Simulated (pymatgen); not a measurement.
# Neutron powder lines of TmGa₃

TmGa₃ is cubic, space group Pm3̄m (No. 221). What is shown is a simulation from the crystal structure: neutrons of 1.1545 Å, from 1° to 85°, kinematic theory, the atoms at rest. Lines under 0.5 % of the strongest are left out.

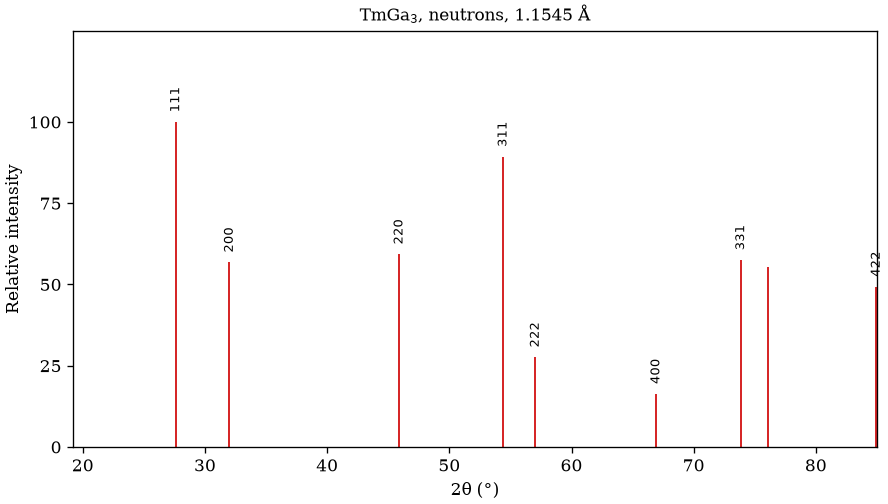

## Read from the plot

1. How many lines reach a fifth of the strongest?
2. The line at 32.00° is (200). How long is the edge of the cubic cell?
3. Where would the line at 32.00° stand with neutrons of 1.8 Å?
4. Which spacing of lattice planes gives the strongest line?

## Answers

1. Eight: at 27.6°, 32.0°, 45.9°, 54.4°, 57.0°, 73.9°, 76.1° and 84.9°.
2. a = d√4 = 2.094 × 2.000 = 4.19 Å.
3. The spacing stays at 2.094 Å, so sin θ = 1.8 / (2 × 2.094) = 0.4298 and 2θ = 50.9°.
4. d = λ / (2 sin θ) = 1.1545 / (2 × sin 13.810°) = 2.418 Å; the planes are (111).

Measured cost: 1.2 s on 1 thread of Arm Neoverse V2, shared host (pymatgen, neutron powder pattern, TmGa3).
